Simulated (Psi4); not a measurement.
**C3H6O (acetone) at HF/3-21G**

What is the vertical ionisation energy of C3H6O (acetone) at HF/3-21G? Input form: a Python script.

The calculation is run with Psi4 1.11.

2 further runs of the same task are left out: 2 set aside as unsound or not needed.

**Experimental background.**

From NIST CCCBDB, for the gas: dipole moment 2.88 D.

How close the calculation comes is told below.

### Step 1. The structure to begin with

C3H6O has 10 atoms, charge 0, and is taken as a singlet. As SMILES, `CC(C)=O`. The coordinates come from a PBE0-D4/def2-TZVP relaxation.

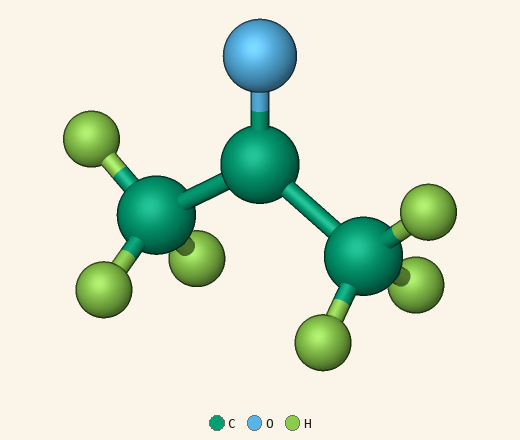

Viewed from a chosen angle; carbon teal, oxygen blue, hydrogen green.

### Step 2. Energy and gradient at HF/3-21G

File run.py:

```python
import psi4

psi4.set_memory('1600 MB')
psi4.set_num_threads(1)
psi4.core.set_output_file('c3h6o.out', False)

m = psi4.geometry("""
0 1
C     -0.763500     0.843700    -0.605500
C      0.498000     0.046700    -0.400600
C      0.525100    -0.866200     0.797100
O      1.435000     0.134800    -1.154100
H     -1.637300     0.186500    -0.611300
H     -0.898500     1.540800     0.227000
H     -0.707800     1.399400    -1.539600
H     -0.233900    -1.646100     0.683600
H      1.506700    -1.325600     0.895800
H      0.276100    -0.314000     1.707400
symmetry c1
""")

psi4.set_options(dict(basis='3-21G', puream=True, e_convergence=1e-09, d_convergence=1e-08, scf_type='pk'))

e_tot, wfn = psi4.gradient("scf", molecule=m, return_wfn=True)
psi4.oeprop(wfn, "MAYER_INDICES", "QUADRUPOLE", "WIBERG_LOWDIN_INDICES")
print('gradient / Eh bohr^-1')
print(e_tot.np.round(6))
print(f'energy = {wfn.energy():.10f} Eh')
```

Run with:

```console
$ python run.py
```

c3h6o.out:

```text
[...]
  Running in c1 symmetry.
[...]
  Nuclear repulsion =  119.918713603368218
[...]
  Multiplicity = 1
[...]
  Nalpha       = 16
  Nbeta        = 16
[...]
    Number of basis functions: 48
[...]
   @RHF iter   1:  -190.77084846121164   -7.76271e-01   9.60189e-03 DIIS/ADIIS
[...]
   @RHF iter  12:  -190.88662501198357   -9.94760e-13   6.01019e-09 DIIS
[...]
    Orbital Energies [Eh]
    ---------------------
    Doubly Occupied:
       1A    -20.450047     2A    -11.277697     3A    -11.175075
       4A    -11.174631     5A     -1.404414     6A     -1.045220
       7A     -0.970364     8A     -0.734536     9A     -0.651381
      10A     -0.632443    11A     -0.626583    12A     -0.557305
      13A     -0.555847    14A     -0.535735    15A     -0.476550
      16A     -0.402364
[...]
  @RHF Final Energy:  -190.88662501198357
   => Energetics <=
    Nuclear Repulsion Energy =            119.9187136033682179
    One-Electron Energy =                -496.2702877165267523
    Two-Electron Energy =                 185.4649491011749944
    Total Energy =                       -190.8866250119835684
[...]
  -Total Gradient:
     Atom            X                  Y                   Z
    ------   -----------------  -----------------  -----------------
       1        0.010660208229    -0.003454928820    -0.003441849113
       2        0.001320683739     0.000131769790    -0.001072393063
       3        0.005209564700     0.004896657650    -0.009311859508
       4       -0.009882314091    -0.000923837186     0.007948200213
       5       -0.004670392145    -0.003339626715     0.001338860441
       6       -0.001066563489     0.002559048496     0.004813677198
       7        0.000091002163     0.003412954747    -0.005378613764
       8       -0.004620878729    -0.003082431434    -0.000245170811
       9        0.005595855384    -0.002866230984     0.000783440884
      10       -0.002637165759     0.002666624458     0.004565707521
[...]
 Multipole Moments:
 ------------------------------------------------------------------------------------
     Multipole            Electronic (a.u.)      Nuclear  (a.u.)        Total (a.u.)
 ------------------------------------------------------------------------------------
 L = 1.  Multiply by 2.5417464519 to convert [e a0] to [Debye]
 Dipole X            :          2.9912530           -3.9445644           -0.9533115
 Dipole Y            :          0.2807192           -0.3701609           -0.0894417
 Dipole Z            :         -2.4058246            3.1726176            0.7667931
 Magnitude           :                                                    1.2266924
 L = 2.  Multiply by 1.3450342976 to convert [e a0^2] to [Debye ang]
 Quadrupole XX       :       -111.5688227           91.4885718          -20.0802509
 Quadrupole XY       :         34.1229123          -34.4636226           -0.3407104
[...]
```

The script printed:

```text
gradient / Eh bohr^-1
[[ 1.066e-02 -3.455e-03 -3.442e-03]
 [ 1.321e-03  1.320e-04 -1.072e-03]
 [ 5.210e-03  4.897e-03 -9.312e-03]
 [-9.882e-03 -9.240e-04  7.948e-03]
 [-4.670e-03 -3.340e-03  1.339e-03]
 [-1.067e-03  2.559e-03  4.814e-03]
 [ 9.100e-05  3.413e-03 -5.379e-03]
 [-4.621e-03 -3.082e-03 -2.450e-04]
 [ 5.596e-03 -2.866e-03  7.830e-04]
 [-2.637e-03  2.667e-03  4.566e-03]]
energy = -190.8866250120 Eh
```

It took 1.9 s on 1 thread of Intel Xeon Platinum 8488C (Sapphire Rapids), shared host; peak memory 0.19 GiB.

### Step 3. The doublet cation: a single-point energy at UHF/3-21G

File c3h6o.xyz:

```xyz
10
C3H6O
C     -0.763500     0.843700    -0.605500
C      0.498000     0.046700    -0.400600
C      0.525100    -0.866200     0.797100
O      1.435000     0.134800    -1.154100
H     -1.637300     0.186500    -0.611300
H     -0.898500     1.540800     0.227000
H     -0.707800     1.399400    -1.539600
H     -0.233900    -1.646100     0.683600
H      1.506700    -1.325600     0.895800
H      0.276100    -0.314000     1.707400
```

File job.py:

```python
import psi4

psi4.set_memory('1600 MB')
psi4.set_num_threads(1)
psi4.set_output_file('c3h6o.out', False)

with open('c3h6o.xyz') as f:
    atoms = ''.join(f.readlines()[2:])
molecule = psi4.geometry('1 2\n' + atoms + 'symmetry c1\nno_reorient\nno_com')

psi4.set_options({
    'basis': '3-21G',
    'reference': 'uhf',
    'puream': True,
    'e_convergence': 1e-09,
    'd_convergence': 1e-08,
    'scf_type': 'pk',
    'maxiter': 200,
})

E = psi4.energy('scf')
print(f'total energy {E:.8f} hartree = {E * 27.211386:.5f} eV')
```

Run with:

```console
$ python job.py
```

c3h6o.out:

```text
[...]
  Running in c1 symmetry.
[...]
  Nuclear repulsion =  119.918713603368218
[...]
  Multiplicity = 2
[...]
  Nalpha       = 16
  Nbeta        = 15
[...]
    Number of basis functions: 48
[...]
   @UHF iter   1:  -190.46340067172954   -4.68823e-01   7.85238e-03 ADIIS/DIIS
[...]
   @UHF iter  17:  -190.58346068963377   -1.36424e-12   9.02116e-09 DIIS
[...]
   @S^2 Observed:                7.756798235E-01
[...]
    Orbital Energies [Eh]
    ---------------------
    Alpha Occupied:
       1A    -20.904064     2A    -11.596633     3A    -11.425919
       4A    -11.425469     5A     -1.842152     6A     -1.319946
       7A     -1.232224     8A     -1.068497     9A     -1.030666
      10A     -0.952138    11A     -0.927739    12A     -0.813420
      13A     -0.812219    14A     -0.799307    15A     -0.786216
      16A     -0.750212
    Alpha Virtual:
      17A     -0.141316    18A      0.055951    19A      0.087740
      20A      0.126519    21A      0.130692    22A      0.132901
      23A      0.151320    24A      0.154012    25A      0.248376
[...]
  @UHF Final Energy:  -190.58346068963377
   => Energetics <=
    Nuclear Repulsion Energy =            119.9187136033682179
    One-Electron Energy =                -486.9293605278758150
    Two-Electron Energy =                 176.4271862348738011
    Total Energy =                       -190.5834606896337675
  UHF NO Occupations:
  HONO-2 :   14  A 1.9970311
  HONO-1 :   15  A 1.9919202
[...]
 Multipole Moments:
 ------------------------------------------------------------------------------------
     Multipole            Electronic (a.u.)      Nuclear  (a.u.)        Total (a.u.)
 ------------------------------------------------------------------------------------
 L = 1.  Multiply by 2.5417464519 to convert [e a0] to [Debye]
 Dipole X            :        -21.3731179           21.4349745            0.0618565
 Dipole Y            :         -2.0058472            2.0118024            0.0059552
 Dipole Z            :         17.1920324          -17.2416722           -0.0496398
 Magnitude           :                                                    0.0795350
[...]
```

The script printed:

```text
total energy -190.58346069 hartree = -5186.04011 eV
```

Run time: 1.7 s. Hardware: 1 thread of Intel Xeon Platinum 8488C (Sapphire Rapids), shared host; peak memory 0.19 GiB.

### Step 4. Summary of results

At HF/3-21G:

| quantity | value |
| --- | --- |
| singlet C3H6O: total energy | -190.88663 Eh |
| singlet C3H6O: dipole moment | 3.12 D |
| singlet C3H6O: HOMO energy | -10.95 eV |
| singlet C3H6O: LUMO energy | 4.56 eV |
| singlet C3H6O: HOMO–LUMO gap | 15.51 eV |
| singlet C3H6O: largest force on an atom | 0.654 eV/Å |
| doublet cation: total energy | -190.58346 Eh |
| doublet cation: HOMO energy (highest over α and β) | -20.41 eV |
| doublet cation: LUMO energy (lowest over α and β) | -5.57 eV |
| doublet cation: ⟨S²⟩ | 0.776 |
| vertical ionisation energy (to the doublet cation) | 8.250 eV |

In words: The vertical ionisation energy comes to 8.25 eV (190 kcal/mol). The largest force (singlet C3H6O) is 0.65 eV/Å: the shape isn't a stationary point for this species at this level. −ε(HOMO) before ionisation, 10.95 eV, is 2.70 eV above this ionisation energy. At HF/3-21G: Experiment gives 2.88 D for the dipole moment (NIST CCCBDB), so the computed value is 0.24 D (8 %) too high.
